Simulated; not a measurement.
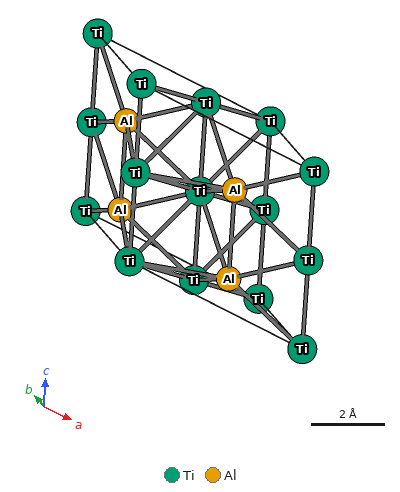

Figure 1. The structure (ball-and-stick view of the cell of the calculation, seen slightly off an axis). An atom can appear more than once, as a periodic image.

TiAl: single-point calculation

System: TiAl (P-6m2, 8 atoms in the cell).
Method: DFT PBEsol, scalar-relativistic, plane waves, PAW, no spin polarisation.

The structure derives from a Materials Project entry. It belongs to a series of runs on one base structure; here: the relaxed cell repeated 4 times.

### What the program printed
```
Engine: dft, aarch64-unknown-linux-gnu
Pseudopotentials: kind: paw
Pseudopotential: Ti, paw, valence charge 12, recommended cutoff 420 eV (normal), Ti.paw
Pseudopotential: Al, paw, valence charge 3, recommended cutoff 420 eV (normal), Al.paw
Functional definition: PBEsol
  exchange = pbesol_x
  correlation = pbesol_c
Crystal: 8 atoms, lattice volume = 129.793 Å³
Basis set: ecut = 420 eV, 2547 PW (Γ), exchange–correlation on 80×80×80 points (8 copies of the dense FFT grid, shifted against one another)
Bands: 38, of which v1, the nominal top of the filled ones, is band 30 counted from 1 (29 counted from 0)
Symmetry: 16 space group operations
Space group: P-6m2 (ITA 187), of the structure as read, at distance tolerance 5.1e-5 Å
k-points: 95 of 512 (time reversal used)
Non-local potential: Ti, projectors of the file, l = 0: 3, l = 1: 2, l = 2: 3, l = 3: 1
Non-local potential: Al, projectors of the file, l = 0: 2, l = 1: 2, l = 2: 1
PAW form: soft (Blöchl's): semilocal exchange-correlation on the pseudo side does not see the compensation charge
PAW frozen core: Ti, regenerated for the run's functional, and the local potential with it (the file was generated under x = pbe(κ = 0.804, μ = 0.2195149727645171), c = pbe(β = 0.06672455060314922))
PAW frozen core: Al, regenerated for the run's functional, and the local potential with it (the file was generated under x = pbe(κ = 0.804, μ = 0.2195149727645171), c = pbe(β = 0.06672455060314922))
PAW one-centre angular grid: Ti, 590 points (default); XC on 64 Gauss nodes
PAW one-centre angular grid: Al, 110 points (default); XC on 64 Gauss nodes
Initial density: superposition of atomic densities (neutral atoms: chi_scale 0, normalization atom), corrected by the library's trained network
Initial wavefunctions: pseudopotential atomic-orbital guess
Functional: x = pbesol(κ = 0.804, μ = 0.12345679012345678), c = pbesol(β = 0.046)
SCF iter   1: F=—  HF=-11995.877423 eV  |F-HF|=—  |Δ(HF+E_count)|=         —  Δρ=9.31e-3  dr2=1.61e-1  ethr=1.77e-3  ⟨swp⟩=5.8  Hψ=15237  notcnv=0
preconditioner: auto → Kerker (q_TF=auto, 2.399 Å⁻¹)  [metal: Δε(μ)=0.009 eV  Ē_g=3.896 eV  σ=0.150 eV  W_gap=0.04  n_scr=26 (ndim 8)  ℏωp=17.2 eV  f_vac=0.000  D(μ)=10.49/eV (n_scr^D=124)]
SCF iter   2: F=—  HF=-11995.848816 eV  |F-HF|=—  |Δ(HF+E_count)|=   2.86e-2  Δρ=3.03e-3  dr2=1.86e-2  ethr=2.69e-4  ⟨swp⟩=2.0  Hψ=5509  notcnv=0  defer=132
SCF iter   3: F=—  HF=-11995.845342 eV  |F-HF|=—  |Δ(HF+E_count)|=   3.47e-3  Δρ=6.44e-4  dr2=4.86e-4  ethr=3.10e-5  ⟨swp⟩=2.0  Hψ=4466  notcnv=0  defer=132
SCF iter   4: F=—  HF=-11995.845261 eV  |F-HF|=—  |Δ(HF+E_count)|=   8.08e-5  Δρ=1.36e-4  dr2=2.35e-5  ethr=8.10e-7  ⟨swp⟩=2.0  Hψ=4810  notcnv=0  defer=132
SCF iter   5: F=—  HF=-11995.845268 eV  |F-HF|=—  |Δ(HF+E_count)|=   6.65e-6  Δρ=3.03e-5  dr2=7.86e-7  ethr=3.91e-8  ⟨swp⟩=2.0  Hψ=4663  notcnv=0  defer=132
SCF iter   6: F=-11995.845268 eV  HF=-11995.845268 eV  |F-HF|=1.66e-8  |Δ(HF+E_count)|=   2.51e-7  Δρ=6.02e-6  dr2=3.35e-8  ethr=1.67e-10  ⟨swp⟩=9.1  Hψ=14268  notcnv=0
SCF 1 converged in 6 iterations: F = -11995.845268 eV  dr2 = 3.35e-8
  greatest PAW one-centre occupation: 0.999 electrons in one spin orbital (limit 2), on the Ti atom at site 3 (counted from 0), in its partial waves of l = 0
SCF converged after 6 iterations
Free energy (F): -11995.845268 eV
Harris-Foulkes:  -11995.845268 eV  (|F-HF|=1.66e-8)
Internal energy: -11995.724090 eV  (E = F + TS)
E sigma→0 (E₀):  -11995.784679 eV
Entropy (-TS):   -0.121178 eV (-15.147 meV/atom)
Fermi energy:    10.695228 eV
--- Per-component energies (eV) ---
  E_band       = -658.541334
  E_kinetic    = 1185.081844
  E_local      = -4569.282457  (includes V_loc(G=0)·N_el)
  E_nonlocal   = 80.103232
  E_hartree    = 1974.145516
  E_xc         = -546.503197
  E_vxc        = -605.340343  (∫ρ·V_xc dr)
  E_paw        = -5909.860789  (= ΣΔE_a)
  E_vpaw       = -697.404328  (= ΣTr[D̂ρ^β])
  E_aug_tail   = 0.000451  (compensation charges beyond the density's cutoff)
  E_ewald      = -4210.042784
  E_core_change = 0.634093  (= ΣΔE_core)
  E_smearing   = -0.121178  (= −TS)
  E_closure    = 0.000000  (closes the sum)
  Σ components = -11995.845268   (vs F -11995.845268, Δ=0.00e0)
--- Forces (eV/Å), atoms counted from 1 ---
  atom   1  Ti    -0.00000000    -0.00017470    -0.00000000
  atom   2  Ti    -0.00000000    -0.00017470    -0.00000000
  atom   3  Ti    -0.00000000    -0.00017470    -0.00000000
  atom   4  Ti    -0.00000000    -0.00017470    -0.00000000
  atom   5  Al     0.00000000     0.00017619    -0.00000000
  atom   6  Al     0.00000000     0.00017619    -0.00000000
  atom   7  Al     0.00000000     0.00017619    -0.00000000
  atom   8  Al     0.00000000     0.00017619    -0.00000000
  max |Σ_I F_I| component: 5.99e-6 eV/Å
--- Stress (GPa, compression-positive) ---
        0.137668      -0.000000      -0.000000
       -0.000000       0.128883      -0.000000
       -0.000000      -0.000000      -0.157126
  P = ⅓ Tr σ = 0.0365 GPa (0.365 kbar)
--- Band table (eV; the first three rows and the last of 95) ---
  k-point 0: bands = ["-45.5047", "-45.3989", "-45.3988", "-45.3988", "-22.1233", "-22.1228", "-22.1228", "-21.9446", "-21.8435", "-21.8435", "-21.8409", "-21.6415", "-21.6413", "-21.6413", "-21.4978", "-21.4976", "1.6663", "6.9296", "6.9722", "6.9722", "7.8684", "8.2863", "8.2863", "8.3863", "8.8235", "8.8235", "8.9045", "9.1080", "9.6737", "11.2613", "11.2613", "11.6764", "11.6764", "12.0028", "12.0028", "12.6278", "12.6278", "12.8388"]
  k-point 1: bands = ["-45.5007", "-45.4030", "-45.3989", "-45.3989", "-22.1096", "-22.1096", "-22.1003", "-21.9407", "-21.8449", "-21.8435", "-21.8435", "-21.6553", "-21.6553", "-21.6361", "-21.5223", "-21.5034", "1.7650", "6.0959", "6.8350", "6.8350", "8.4944", "8.5416", "8.5416", "8.6779", "8.8881", "8.8881", "8.9131", "9.1009", "9.7894", "11.0858", "11.0858", "11.7806", "11.7806", "11.9048", "12.0849", "12.4818", "12.4818", "12.8636"]
  k-point 2: bands = ["-45.4893", "-45.4145", "-45.3989", "-45.3989", "-22.0737", "-22.0737", "-22.0344", "-21.9295", "-21.8562", "-21.8436", "-21.8436", "-21.6932", "-21.6932", "-21.6207", "-21.5921", "-21.5191", "2.0591", "5.0122", "6.6021", "6.6021", "8.8004", "8.9370", "9.0648", "9.0648", "9.0805", "9.1215", "9.1215", "9.4376", "10.2597", "10.7853", "10.7853", "11.6433", "11.8730", "11.8730", "12.0562", "12.0562", "12.3249", "12.9351"]
  k-point 94: bands = ["-45.4520", "-45.4520", "-45.3989", "-45.3989", "-22.0056", "-22.0056", "-21.8970", "-21.8970", "-21.8410", "-21.8410", "-21.8155", "-21.8155", "-21.7650", "-21.7650", "-21.5701", "-21.5701", "3.9100", "3.9100", "6.0672", "6.0672", "7.0078", "7.0078", "9.4736", "9.4736", "9.7403", "9.7403", "10.3468", "10.3468", "10.7193", "10.7193", "11.4519", "11.4519", "11.6264", "11.6264", "11.6827", "11.6827", "12.9693", "12.9693"]
```

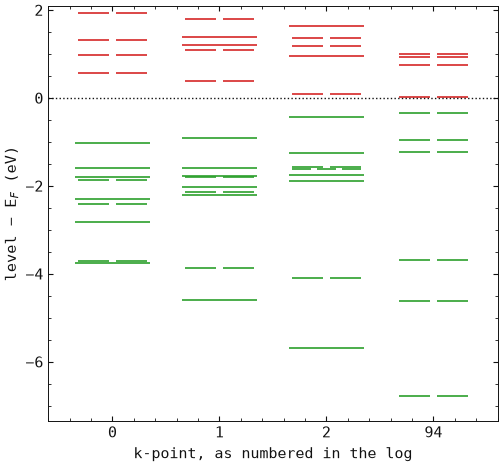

Figure 2. Kohn–Sham levels near the Fermi level (dotted) at the few k-points that the log prints; levels within 0.02 eV of each other stand side by side. The system is metallic on the full mesh.

The run was set up as follows.

### The input
```yaml
crystal:
  lattice:
    - [2.847821285, 0.0, -4.6199447395]
    - [2.847821285, 0.0, 4.6199447395]
    - [-2.8478212851, -4.9325711565, 0.0]
  atoms:
    - { symbol: Ti, position: [0.0, 0.0, 0.5] }
    - { symbol: Ti, position: [0.5, 0.5, 0.5] }
    - { symbol: Ti, position: [0.0, 0.0, 1.0] }
    - { symbol: Ti, position: [0.5, 0.5, 1.0] }
    - { symbol: Al, position: [0.5833333333, 0.0833333333, 0.1666666667] }
    - { symbol: Al, position: [0.0833333333, 0.5833333333, 0.1666666667] }
    - { symbol: Al, position: [0.5833333333, 0.0833333333, 0.6666666667] }
    - { symbol: Al, position: [0.0833333333, 0.5833333333, 0.6666666667] }
basis:
  ecutwfc: 420
kpoints:
  mp_grid: { grid: [8, 8, 8] }
hamiltonian:
  xc: pbesol
scf:
  occupations: { method: gaussian, width: 0.15 }
output:
  forces: true
  stress: true
  eigenvalues: true
```

Launch command:
```bash
dft run input.yaml --threads 2 --pin off --max-ram 5120MiB --backend cpu --events-out ev --progress --plain --runs-dir out
```

### Results in brief

```json
{"quantity": "outcome", "value": "converged"}
{"quantity": "space group (tolerance 0.01 Å)", "value": "P-6m2 (187)"}
{"quantity": "electrons treated", "value": "60"}
{"quantity": "free energy", "value": "−11995.8453 eV"}
{"quantity": "Fermi energy", "value": "10.695 eV"}
{"quantity": "gap on the k-point mesh", "value": "none (metallic)"}
{"quantity": "pressure", "value": "0.04 GPa"}
{"quantity": "largest force (length of the vector)", "value": "under 0.001 eV/Å"}
{"quantity": "hardware", "value": "2 threads of Arm Neoverse V1, 24 GiB of memory available, shared host"}
{"quantity": "wall time", "value": "21 s (CPU time 41 s)"}
{"quantity": "peak memory", "value": "0.6 GiB"}
```
